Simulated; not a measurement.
## V_N (0) in a 128-atom cell of AlN (P6_3mc)

Aim: the structure, spin and electronic states of V_N in AlN (P6_3mc) with charge 0. The model is a cell of 128 host atoms with 1 N taken out.

Program: an electronic-structure code. Level of theory: plane-wave PAW DFT, PBEsol and HSE06; relaxation and single points of a defect supercell. Results are calculated unless marked as measured.

## 1. The starting structure

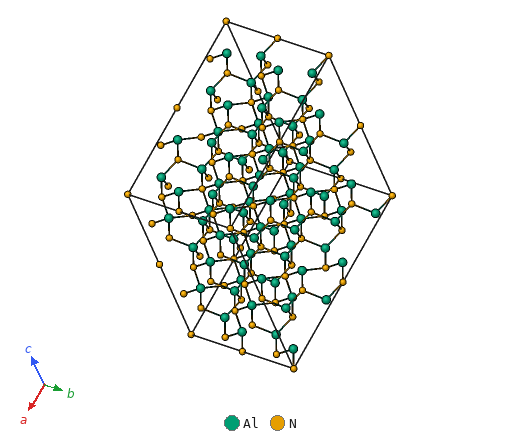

The starting structure, seen from a free direction (aluminium teal, nitrogen orange). Bonds to atoms that aren't drawn are left out. Some periodic images of atoms are drawn too.

The cell holds 127 atoms: 64 Al and 63 N. Cell: a = 14.686 Å, b = 14.686 Å, c = 11.753 Å, α = 125.1°, β = 125.1°, γ = 94.5°. It derives from AlN (space group P6_3mc). Nearest the centre at fractional (0.554, 0.637, 0.750): Al117 at 1.89 Å, Al102 at 1.89 Å, Al55 at 1.89 Å, Al51 at 1.90 Å, N126 at 3.07 Å, N94 at 3.07 Å, N124 at 3.07 Å, N112 at 3.07 Å.

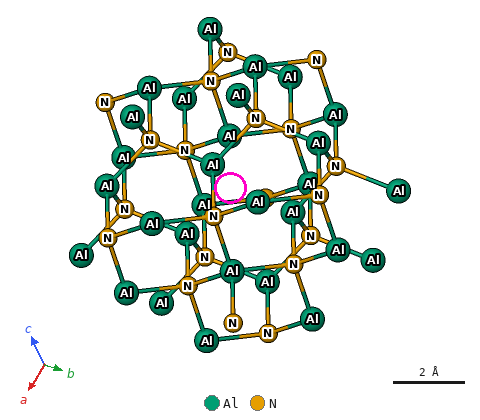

The atoms within 5 Å of the centre. A ring marks the centre wherever it is empty.

Known beforehand: the electronic dielectric constant, (4.49, 4.49, 4.72), and the static one, (8.15, 8.15, 9.65), computed on the host (DFPT, PBEsol, on the r2SCAN cell), and a cell off the functional's own equilibrium shifts the ionic part.

The cell's shortest repeat is 11.8 Å.

Spin is on, and the cell's moment is fixed at 1 μB.

## 2. Geometry, PBEsol

Random displacements of about 0.04 Å break the site symmetry at the start, so that the relaxation can reach a distorted minimum if there is one. Forces are taken at one point at (¼, ¼, ¼). The electron count is odd, so at least one spin is unpaired; this run locks the moment at 1 μB.

File q0_M1.relax/input.yaml:

```yaml
crystal:
  lattice:
    - [-4.670411, 2.69646299, 4.98367666]
    - [4.670411, -2.69646299, 4.98367666]
    - [1.55680363, 2.69646305, -4.98367666]
  atoms:
    - { symbol: Al, position: [0.416184, 0.08285, 0.0] }
    - { symbol: Al, position: [0.416184, 0.58285, 0.5] }
    - { symbol: Al, position: [0.916184, 0.08285, 0.5] }
    - { symbol: Al, position: [0.916184, 0.58285, 0.0] }
    - { symbol: Al, position: [0.33285, 0.166184, 0.5] }
    - { symbol: Al, position: [0.33285, 0.666184, 0.0] }
    - { symbol: Al, position: [0.83285, 0.166184, 0.0] }
    - { symbol: Al, position: [0.83285, 0.666184, 0.5] }
    - { symbol: "N", position: [0.10715, 0.273816, 0.5] }
    - { symbol: "N", position: [0.10715, 0.773816, 0.0] }
    - { symbol: "N", position: [0.60715, 0.273816, 0.0] }
    - { symbol: "N", position: [0.60715, 0.773816, 0.5] }
    - { symbol: "N", position: [0.023816, 0.35715, 0.0] }
    - { symbol: "N", position: [0.023816, 0.85715, 0.5] }
    - { symbol: "N", position: [0.523816, 0.35715, 0.5] }
    - { symbol: "N", position: [0.523816, 0.85715, 0.0] }
  supercell: [2, 2, 2]
  defects: [{ vacancy: 120 }]
basis:
  ecutwfc: 420
  xc_grid: 2
hamiltonian:
  xc: pbesol
  pseudopotentials: { kind: paw, paw: { folder: soft_1 }, xc_functional: pbe }
kpoints:
  mp_grid: { grid: [1, 1, 1], shift: [0.25, 0.25, 0.25] }
magnetization:
  spin_polarized: true
  initial_magnetization: 1
  spin_locking: { lock_magnetization: hard }
scf:
  occupations: { method: fixed }
  max_iter: 60
output:
  forces: true
  charged_corrections:
    epsilon: [4.49, 4.49, 4.72]
    static_epsilon: [8.15, 8.15, 9.65]
    defect_position: [0.553575, 0.636908, 0.75]
relax:
  f_tol: 0.02
  max_steps: 60
  random_displacement: { amplitude: 0.04, seed: 7695 }
checkpoint:
  write: "../q0_M1.relax.run"
  compress: false
  write_wavefunctions: true
  write_every: 100000
```

On the command line:

```console
dft run input.yaml --threads 8 --pin off --max-ram 18841MiB --backend cpu --events-out ev --progress --plain --runs-dir out
```

Numbers of over 12 decimals in the logs are rounded to 6 here.

What it wrote:

```text
[... repeated set-up lines and file paths are left out, and long positions are rounded to six places ...]
Engine: dft, aarch64-unknown-linux-gnu
Pseudopotentials: kind: paw
Pseudopotential: Al, paw, valence charge 3, recommended cutoff 420 eV (normal), soft_1/Al.paw
Pseudopotential: N, paw, valence charge 5, recommended cutoff 420 eV (normal), soft_1/N.paw
Functional definition: PBEsol
  exchange = pbesol_x
  correlation = pbesol_c
Crystal: 127 atoms, lattice volume = 1338.931 Å³
Basis set: ecut = 420 eV, 26161 PW (Γ), exchange–correlation on 200×200×160 points (8 copies of the dense FFT grid, shifted against one another)
Bands: 381, of which v1, the nominal top of the filled ones, is band 254 counted from 1 (253 counted from 0)
Symmetry: 1 space group operations
k-points: 1
Non-local potential: Al, projectors of the file, l = 0: 2, l = 1: 2, l = 2: 1
Non-local potential: N, projectors of the file, l = 0: 2, l = 1: 2, l = 2: 1
PAW form: soft (Blöchl's): semilocal exchange-correlation on the pseudo side does not see the compensation charge
PAW frozen core: Al, regenerated for the run's functional, and the local potential with it (the file was generated under x = pbe(κ = 0.804, μ = 0.219515), c = pbe(β = 0.066725))
PAW frozen core: N, regenerated for the run's functional, and the local potential with it (the file was generated under x = pbe(κ = 0.804, μ = 0.219515), c = pbe(β = 0.066725))
PAW one-centre angular grid: Al, 110 points (default); XC on 64 Gauss nodes
PAW one-centre angular grid: N, 110 points (default); XC on 64 Gauss nodes
Initial density: superposition of atomic densities (chi_scale 0.1, normalization cell, long waves kept (reshape's long-wave potential 0.18 eV rms))
Starting moments: Σ|m| = 1 μB on 127 of 127 sites
Initial wavefunctions: pseudopotential atomic-orbital guess
Functional: x = pbesol(κ = 0.804, μ = 0.123457), c = pbesol(β = 0.046)
SCF iter   1: F=—  HF=-57680.325083 eV  |F-HF|=—  |Δ(HF+E_count)|=         —  Δρ=6.48e-2 (↑6.45e-2 ↓6.48e-2)  dr2=2.76e2  dr2_m=4.15e-2  M=1.000 μB ∫|m|=1.005 μB  β_m=0.30  ethr=3.10e-3  ⟨swp⟩=5.0  Hψ=2374  notcnv=0  defer=250
preconditioner: auto → Resta (q_TF=auto, 2.321 Å⁻¹)  ε∞=3.6  [insulator: Δε(μ)=0.074 eV  Ē_g=14.113 eV  n_scr=288 (ndim 8)  ℏωp=22.8 eV  f_vac=0.000  ε∞_Penn≈3.6]
spin=Collinear: Resta preconditioning applied to the charge; magnetization (m = ρ↑ − ρ↓) channel mixes plain (no charge-response kernel on spin).
SCF iter   2: F=—  HF=-57615.170923 eV  |F-HF|=—  |Δ(HF+E_count)|=    6.52e1  Δρ=3.13e-2 (↑3.11e-2 ↓3.13e-2)  dr2=6.43e1  dr2_m=2.59e-2  M=1.000 μB ∫|m|=1.013 μB  β_m=0.43  ethr=3.10e-3  ⟨swp⟩=3.0  Hψ=1299  notcnv=0  defer=246
SCF iter   3: F=—  HF=-57596.470378 eV  |F-HF|=—  |Δ(HF+E_count)|=    1.87e1  Δρ=1.34e-2 (↑1.34e-2 ↓1.33e-2)  dr2=5.34e0  dr2_m=5.68e-3  M=1.000 μB ∫|m|=1.035 μB  β_m=0.69  ethr=3.10e-3  ⟨swp⟩=2.0  Hψ=1254  notcnv=0  defer=249
SCF iter   4: F=—  HF=-57595.219284 eV  |F-HF|=—  |Δ(HF+E_count)|=    1.25e0  Δρ=1.32e-3 (↑1.32e-3 ↓1.24e-3)  dr2=7.92e-2  dr2_m=4.55e-4  M=1.000 μB ∫|m|=1.071 μB  β_m=0.73  ethr=1.05e-3  ⟨swp⟩=2.0  Hψ=522  notcnv=0  defer=251
SCF iter   5: F=—  HF=-57595.230330 eV  |F-HF|=—  |Δ(HF+E_count)|=   1.10e-2  Δρ=5.83e-4 (↑5.83e-4 ↓4.99e-4)  dr2=1.53e-2  dr2_m=1.98e-4  M=1.000 μB ∫|m|=1.075 μB  β_m=0.73  ethr=1.56e-5  ⟨swp⟩=3.0  Hψ=1061  notcnv=0  defer=251
SCF iter   6: F=—  HF=-57595.231146 eV  |F-HF|=—  |Δ(HF+E_count)|=   8.16e-4  Δρ=2.56e-4 (↑2.56e-4 ↓2.27e-4)  dr2=2.87e-3  dr2_m=2.45e-5  M=1.000 μB ∫|m|=1.076 μB  β_m=0.75  ethr=3.02e-6  ⟨swp⟩=2.0  Hψ=997  notcnv=0  defer=251
SCF iter   7: F=—  HF=-57595.231796 eV  |F-HF|=—  |Δ(HF+E_count)|=   6.50e-4  Δρ=7.73e-5 (↑7.73e-5 ↓7.67e-5)  dr2=2.91e-4  dr2_m=4.72e-7  M=1.000 μB ∫|m|=1.077 μB  β_m=0.78  ethr=5.65e-7  ⟨swp⟩=2.5  Hψ=1054  notcnv=0  defer=251
SCF iter   8: F=—  HF=-57595.231855 eV  |F-HF|=—  |Δ(HF+E_count)|=   5.92e-5  Δρ=3.14e-5 (↑3.14e-5 ↓3.00e-5)  dr2=5.18e-5  dr2_m=1.78e-7  M=1.000 μB ∫|m|=1.077 μB  β_m=0.69  ethr=5.75e-8  ⟨swp⟩=2.0  Hψ=1007  notcnv=0  defer=251
SCF iter   9: F=-57595.231852 eV  HF=-57595.231852 eV  |F-HF|=1.39e-7  |Δ(HF+E_count)|=   3.34e-6  Δρ=4.92e-6 (↑4.92e-6 ↓4.60e-6)  dr2=1.19e-6  dr2_m=1.83e-8  M=1.000 μB ∫|m|=1.077 μB  ethr=1.97e-9  ⟨swp⟩=3.0  Hψ=1774  notcnv=0
SCF 1 converged in 9 iterations: F = -57595.231852 eV  dr2 = 1.19e-6
  greatest PAW one-centre occupation: 0.795 electrons in one spin orbital (limit 2), on the N atom at site 105 (counted from 0), in its partial waves of l = 0
relax step   1: F+E_penalty+E_count = -57595.23185171 eV  Δ(F+E_penalty+E_count) = +0.000e0 eV  max|allowed force component| = 1.367e0 eV/Å  Δτ_max = 0.0000 Å  (9 SCF iters, dr2 threshold 1.00e-5 eV, accepted)
[... the SCF cycles and remarks between the steps are left out from here to the last step ...]
relax step   2: F+E_penalty+E_count = -57596.78899504 eV  Δ(F+E_penalty+E_count) = -1.557e0 eV  max|allowed force component| = 9.127e-1 eV/Å  Δτ_max = 0.1031 Å  (5 SCF iters, dr2 threshold 1.00e-4 eV, accepted)
relax step   3: F+E_penalty+E_count = -57597.40520768 eV  Δ(F+E_penalty+E_count) = -6.162e-1 eV  max|allowed force component| = 1.113e-1 eV/Å  Δτ_max = 0.0454 Å  (5 SCF iters, dr2 threshold 5.21e-5 eV, accepted)
relax step   4: F+E_penalty+E_count = -57597.36250865 eV  Δ(F+E_penalty+E_count) = +4.270e-2 eV  max|allowed force component| = 3.684e-1 eV/Å  Δτ_max = 0.0847 Å  (8 SCF iters, dr2 threshold 7.75e-7 eV, rejected (line search))
relax step   5: F+E_penalty+E_count = -57597.41828493 eV  Δ(F+E_penalty+E_count) = -1.308e-2 eV  max|allowed force component| = 8.875e-2 eV/Å  Δτ_max = 0.0424 Å  (8 SCF iters, accepted)
relax step   6: F+E_penalty+E_count = -57597.39547132 eV  Δ(F+E_penalty+E_count) = +2.281e-2 eV  max|allowed force component| = 3.559e-1 eV/Å  Δτ_max = 0.0593 Å  (8 SCF iters, dr2 threshold 4.92e-7 eV, rejected (line search))
relax step   7: F+E_penalty+E_count = -57597.42555839 eV  Δ(F+E_penalty+E_count) = -7.273e-3 eV  max|allowed force component| = 5.918e-2 eV/Å  Δτ_max = 0.0287 Å  (9 SCF iters, accepted)
relax step   8: F+E_penalty+E_count = -57597.43108932 eV  Δ(F+E_penalty+E_count) = -5.531e-3 eV  max|allowed force component| = 7.865e-2 eV/Å  Δτ_max = 0.0500 Å  (7 SCF iters, dr2 threshold 1.56e-6 eV, accepted)
relax step   9: F+E_penalty+E_count = -57597.43509617 eV  Δ(F+E_penalty+E_count) = -4.007e-3 eV  max|allowed force component| = 4.926e-2 eV/Å  Δτ_max = 0.0138 Å  (5 SCF iters, dr2 threshold 2.75e-6 eV, accepted)
relax step  10: F+E_penalty+E_count = -57597.42609414 eV  Δ(F+E_penalty+E_count) = +9.002e-3 eV  max|allowed force component| = 1.488e-1 eV/Å  Δτ_max = 0.0508 Å  (8 SCF iters, dr2 threshold 9.52e-7 eV, rejected (line search))
relax step  11: F+E_penalty+E_count = -57597.43713987 eV  Δ(F+E_penalty+E_count) = -2.044e-3 eV  max|allowed force component| = 3.160e-2 eV/Å  Δτ_max = 0.0154 Å  (8 SCF iters, accepted)
relax step  12: F+E_penalty+E_count = -57597.43558750 eV  Δ(F+E_penalty+E_count) = +1.552e-3 eV  max|allowed force component| = 6.242e-2 eV/Å  Δτ_max = 0.0146 Å  (7 SCF iters, rejected (line search))
SCF iter   1: F=—  HF=-57597.437605 eV  |F-HF|=—  |Δ(HF+E_count)|=         —  Δρ=1.94e-4 (↑1.94e-4 ↓1.61e-4)  dr2=1.69e-3  dr2_m=3.57e-5  M=1.000 μB ∫|m|=1.076 μB  β_m=0.30  ethr=3.28e-6  ⟨swp⟩=5.0  Hψ=1692  notcnv=0  defer=251
SCF iter   2: F=—  HF=-57597.437360 eV  |F-HF|=—  |Δ(HF+E_count)|=   2.45e-4  Δρ=1.33e-4 (↑1.33e-4 ↓1.11e-4)  dr2=7.74e-4  dr2_m=1.97e-5  M=1.000 μB ∫|m|=1.076 μB  β_m=0.59  ethr=3.33e-7  ⟨swp⟩=1.5  Hψ=779  notcnv=0  defer=248
SCF iter   3: F=—  HF=-57597.437179 eV  |F-HF|=—  |Δ(HF+E_count)|=   1.81e-4  Δρ=3.78e-5 (↑3.78e-5 ↓2.85e-5)  dr2=5.39e-5  dr2_m=1.45e-6  M=1.000 μB ∫|m|=1.076 μB  β_m=0.59  ethr=1.53e-7  ⟨swp⟩=2.0  Hψ=905  notcnv=0  defer=238
SCF iter   4: F=—  HF=-57597.437504 eV  |F-HF|=—  |Δ(HF+E_count)|=   3.24e-4  Δρ=8.25e-6 (↑8.25e-6 ↓7.32e-6)  dr2=2.81e-6  dr2_m=7.78e-8  M=1.000 μB ∫|m|=1.076 μB  β_m=0.77  ethr=1.06e-8  ⟨swp⟩=2.0  Hψ=988  notcnv=0  defer=238
SCF iter   5: F=—  HF=-57597.437504 eV  |F-HF|=—  |Δ(HF+E_count)|=   1.47e-7  Δρ=2.45e-6 (↑2.45e-6 ↓2.43e-6)  dr2=3.12e-7  dr2_m=2.00e-9  M=1.000 μB ∫|m|=1.076 μB  β_m=0.70  ethr=5.55e-10  ⟨swp⟩=2.0  Hψ=1021  notcnv=0  defer=238
iter 6 did not close the SCF: its close was put off for a magnetic moment that had not settled (scf_convergence_deferred on its scf_iter line)
SCF iter   6: F=-57597.437503 eV  HF=-57597.437503 eV  |F-HF|=2.78e-9  |Δ(HF+E_count)|=   5.47e-8  Δρ=7.69e-7 (↑7.69e-7 ↓7.59e-7)  dr2=2.20e-8  dr2_m=1.04e-9  M=1.000 μB ∫|m|=1.076 μB  β_m=0.77  ethr=1.97e-11  ⟨swp⟩=3.0  Hψ=1782  notcnv=0
SCF iter   7: F=-57597.437503 eV  HF=-57597.437503 eV  |F-HF|=1.09e-10  |Δ(HF+E_count)|=   4.49e-9  Δρ=2.36e-7 (↑2.36e-7 ↓2.01e-7)  dr2=1.75e-9  dr2_m=1.71e-10  M=1.000 μB ∫|m|=1.076 μB  ethr=4.34e-12  ⟨swp⟩=1.0  Hψ=1675  notcnv=0
SCF 13 converged in 7 iterations: F = -57597.437503 eV  dr2 = 1.75e-9
relax step  13: F+E_penalty+E_count = -57597.43750347 eV  Δ(F+E_penalty+E_count) = -3.636e-4 eV  max|allowed force component| = 7.164e-3 eV/Å  Δτ_max = 0.0061 Å  (7 SCF iters, accepted)
NSCF: frozen V_eff on 1 k-points
the band table was solved once a step of the walk had ended and its energy, with any forces and stress, was formed, with the checks that follow a solve (3882 applications of the Hamiltonian). They found nothing against the state; [...]
SCF converged after 7 iterations
Stability checked in part: among states of this total moment the steps that led to this state did not find it unstable. No probe was made; neither looks for a lower state of another moment (fixed_total_moment; see scf.lower_state_search)
Magnetization: 1.0000 μB (254.0000 up, 253.0000 down)
Absolute magnetization: 1.0803 μB (∫|ρ↑−ρ↓|, with the PAW one-centre terms)
Spin contamination: 0.0039 ħ² per cell (⟨S²⟩ above its minimum at these occupations)
Per-site moments (μB) at R_I (Å): [(-9.35562467550982e-8, 0.780086), (-0.000150886, 0.777574), (-4.1181815041741725e-6, 0.779586), [... 124 left out ...]
Free energy (F): -57597.437503 eV
Harris-Foulkes:  -57597.437503 eV  (|F-HF|=1.09e-10)
Internal energy: -57597.437503 eV  (E = F + TS)
E sigma→0 (E₀):  -57597.437503 eV
Fermi energy:    10.172155 (↑ 10.172155, ↓ 7.304200) eV
--- Per-component energies (eV) ---
  E_band       = 884.946633
  E_kinetic    = 9844.366987
  E_local      = -13435.776751  (includes V_loc(G=0)·N_el)
  E_nonlocal   = 2835.573495
  E_hartree    = 4949.621952
  E_xc         = -6208.957449
  E_vxc        = -6736.565952  (∫ρ·V_xc dr)
  E_paw        = -37018.829287  (= ΣΔE_a)
  E_vpaw       = -1521.949011  (= ΣTr[D̂ρ^β])
  E_aug_tail   = 0.052945  (compensation charges beyond the density's cutoff)
  E_ewald      = -18566.484519
  E_core_change = 2.995125  (= ΣΔE_core)
  E_smearing   = -0.000000  (= −TS)
  E_closure    = -0.000000  (closes the sum)
  Σ components = -57597.437503   (vs F -57597.437503, Δ=0.00e0)
--- Forces (eV/Å), atoms counted from 1 ---
  atom   1  Al     0.00037345    -0.00008430    -0.00166621
  atom   2  Al     0.00164991     0.00113874    -0.00223299
  [... 29 atoms left out ...]
  atom  32  N     -0.00079061     0.00245831     0.00346891
  [... 18 atoms left out ...]
  atom  51  Al    -0.00501011    -0.00366201    -0.00553860
  [... 3 atoms left out ...]
  atom  55  Al     0.00095949    -0.00508644    -0.00036676
  [... 38 atoms left out ...]
  atom  94  N     -0.00001483    -0.00013999     0.00000570
  [... 7 atoms left out ...]
  atom 102  Al     0.00519522     0.00023386     0.00281052
  [... 6 atoms left out ...]
  atom 109  N      0.00022065    -0.00036876     0.00239450
  [... 2 atoms left out ...]
  atom 112  N      0.00066219    -0.00253236     0.00383542
  [... 4 atoms left out ...]
  atom 117  Al    -0.00716410    -0.00119716    -0.00259039
  [... 6 atoms left out ...]
  atom 124  N     -0.00001961     0.00286886    -0.00377484
  [... 1 atom left out ...]
  atom 126  N     -0.00232551    -0.00141922     0.00050505
  [... 1 atom left out ...]
  max |Σ_I F_I| component: 5.20e-6 eV/Å
--- Band table (eV) ---
  k-point 0 ↑: bands = ["-7.9075", "-7.8883", "-7.5402", "-7.5176", [... 373 left out ...] "16.9189", "16.9313", "16.9520", "17.0839"]
  k-point 0 ↓: bands = ["-7.9047", "-7.8808", "-7.5344", "-7.5142", [... 373 left out ...] "16.9302", "16.9415", "16.9716", "17.1248"]
--- Relaxed structure (13 steps of the walk, 9 accepted, 0 SCFs on fresh bases) ---
  F+E_penalty+E_count = -57597.43750347 eV   max|allowed force component| = 7.164e-3 eV/Å
  atoms:
    - { symbol: Al, position: [0.208476, 0.041444, 0.000427] }
    - { symbol: Al, position: [0.205751, 0.289184, 0.247410] }
    [... 29 atoms left out ...]
    - { symbol: N, position: [0.253280, 0.422383, 0.491191] }
    [... 18 atoms left out ...]
    - { symbol: Al, position: [0.449883, 0.539754, 0.739798] }
    [... 3 atoms left out ...]
    - { symbol: Al, position: [0.413511, 0.581413, 0.504558] }
    [... 38 atoms left out ...]
    - { symbol: N, position: [0.511714, 0.432342, 0.749840] }
    [... 7 atoms left out ...]
    - { symbol: Al, position: [0.668550, 0.825605, -0.006176] }
    [... 6 atoms left out ...]
    - { symbol: N, position: [0.511713, 0.677264, -0.002028] }
    [... 2 atoms left out ...]
    - { symbol: N, position: [0.762636, 0.928759, 1.315244462659117e-5] }
    [... 4 atoms left out ...]
    - { symbol: Al, position: [0.676304, 0.594018, 0.764866] }
    [... 6 atoms left out ...]
    - { symbol: N, position: [0.511892, 0.676571, 0.504493] }
    [... 1 atom left out ...]
    - { symbol: N, position: [0.767005, 0.679568, 0.750749] }
    [... 1 atom left out ...]
```

Wall time 6.7 min (8 threads of Arm Neoverse V1, shared host); peak memory 5.5 GiB.

The steps of the relaxation:

| step | energy less that of the first step (eV) | largest force component (eV/Å) |
| --- | --- | --- |
| 1 | 0.0000 | 1.3668 |
| 2 | -1.5571 | 0.9127 |
| 3 | -2.1734 | 0.1113 |
| 4 | -2.1307 | 0.3684 |
| 5 | -2.1864 | 0.0888 |
| 6 | -2.1636 | 0.3559 |
| 7 | -2.1937 | 0.0592 |
| 8 | -2.1992 | 0.0787 |
| 9 | -2.2032 | 0.0493 |
| 10 | -2.1942 | 0.1488 |
| 11 | -2.2053 | 0.0316 |
| 12 | -2.2037 | 0.0624 |
| 13 | -2.2057 | 0.0072 |

Relaxation steps 4, 6, 10, 12 were tried and not accepted.

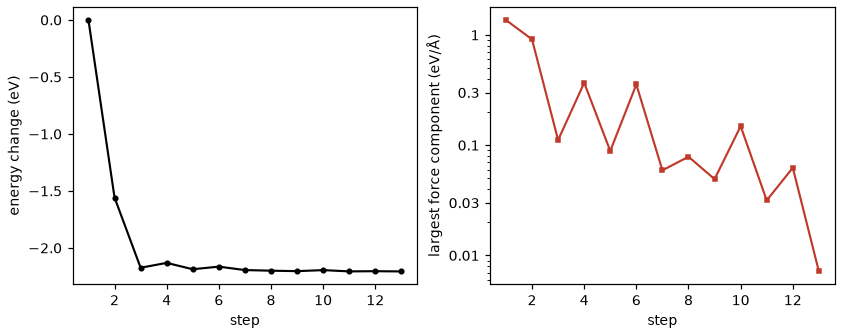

Energy and largest force along the relaxation.

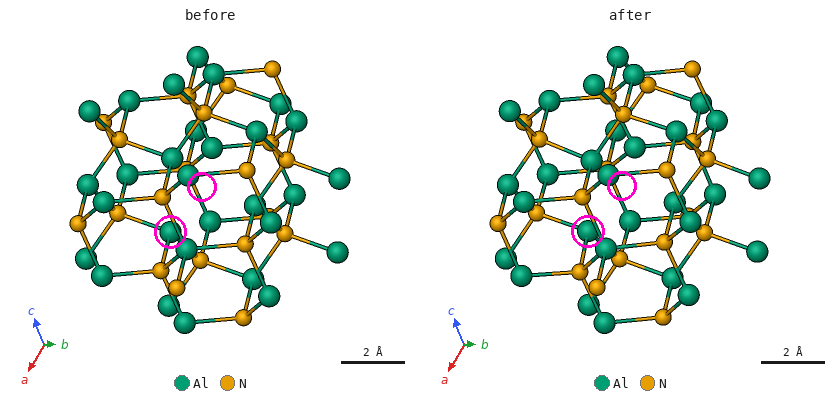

Before and after: the atoms that start within 5 Å of the centre. Al117, which moves most, is ringed if it is among them. A ring with no atom in it marks the empty centre.

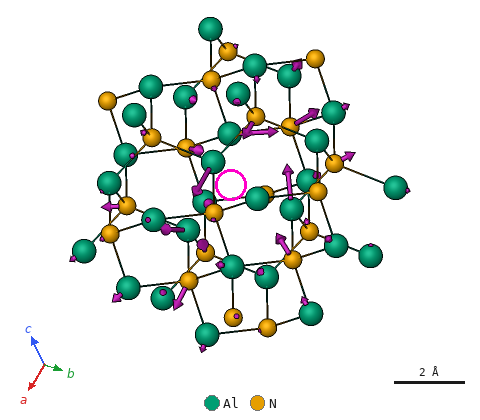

Displacements in the relaxation from the typed sites near the centre, exaggerated, the mean shift taken out; the longest in the cell stands for 0.11 Å. A ring marks the centre wherever it is empty.

The atoms that moved most (Å, from the sites as typed, ahead of the random displacement, the mean shift of all atoms taken out):

| atom | dx | dy | dz | length |
| --- | --- | --- | --- | --- |
| Al117 | 0.061 | 0.072 | 0.061 | 0.112 |
| Al102 | -0.104 | 0.016 | 0.009 | 0.106 |
| Al51 | 0.034 | -0.092 | 0.005 | 0.099 |
| Al55 | 0.030 | 0.016 | -0.090 | 0.096 |
| N32 | 0.000 | -0.063 | -0.059 | 0.086 |
| N124 | 0.000 | 0.033 | -0.064 | 0.071 |
| N90 | 0.062 | 0.023 | 0.025 | 0.070 |
| N126 | -0.031 | 0.024 | 0.055 | 0.067 |

The largest force component ends at 0.0072 eV/Å, within the tolerance of 0.02 eV/Å. The energy fell by 2.21 eV, counted from the randomly displaced start.

Neighbours of the ideal centre at the end:

| atom | distance (Å) |
| --- | --- |
| Al102 | 1.815 |
| Al55 | 1.848 |
| Al117 | 1.902 |
| Al51 | 1.903 |
| N124 | 3.000 |
| N94 | 3.017 |
| N106 | 3.057 |
| N90 | 3.057 |
| N109 | 3.058 |
| Al114 | 3.068 |
| N112 | 3.078 |
| N12 | 3.106 |

(Part 1 of 3 ends here.)

[Logs are printed without paths, hosts, clocks, repeated set-up lines and the standing remarks that a program may print on its own settings, such as how far it seeks lower states.]

[Hosts, paths, dates, database ids (printed as entryN), source tags and the programs' standing remarks are cut or masked in the printed files.]

[A defect's name tells the site on which it was built; relaxed atoms can leave that site.]

[For some hosts the program warned that the k-mesh of the response run may be too coarse for force constants and the static dielectric constant; such warnings are not shown here.]
